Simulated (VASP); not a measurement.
# InSe: electron bands by LDA, PBE and r²SCAN

InSe, trigonal, space group R3m (No. 160), with a = 4.000 Å and c = 24.950 Å. The same cell and path were run with LDA, PBE and r²SCAN in VASP. Each set has its zero at its own valence-band top.

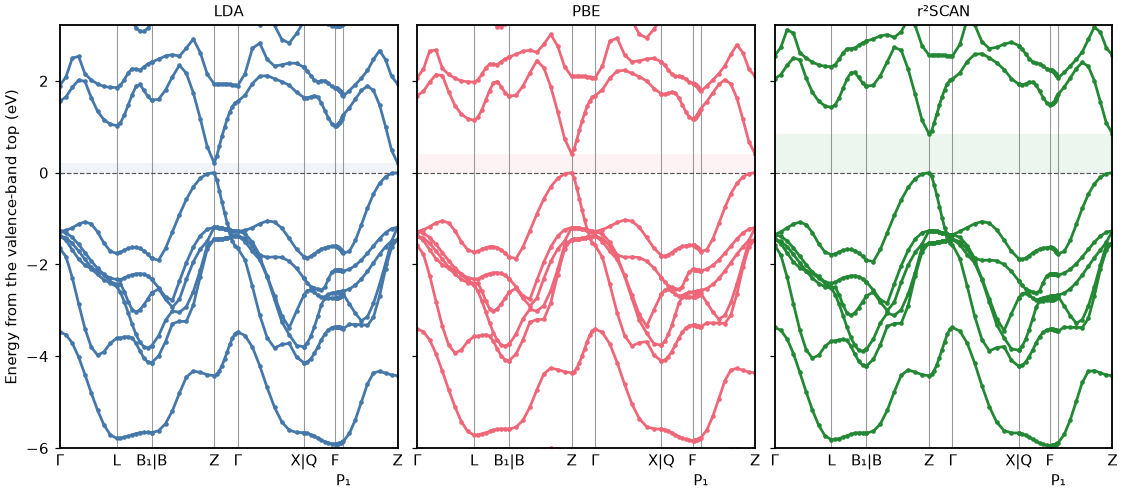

| functional | gap on the path (eV) | smallest vertical gap (eV) | valence top | conduction bottom |
| --- | --- | --- | --- | --- |
| LDA | 0.21 | 0.21 | Z | Z |
| PBE | 0.41 | 0.41 | Z | Z |
| r²SCAN | 0.85 | 0.85 | Z | Z |

r²SCAN gives the widest gap on this path, 0.85 eV, and LDA the narrowest, 0.21 eV: 0.64 eV apart. Both band edges stay at the same points. The run leaves out spin–orbit coupling, which for In splits and shifts bands noticeably.

Values given without a source come from calculations.

Measured cost of the runs behind these results (VASP, SCF and bands, InSe, 4 atoms, k-mesh 6×6×6, cutoff 350 eV), all on 8 MPI ranks of AMD EPYC 7R43 (Zen 3), shared host:

| level | wall time |
| --- | --- |
| LDA | 2.2 min |
| PBE | 2.4 min |
| r2SCAN | 11 min |
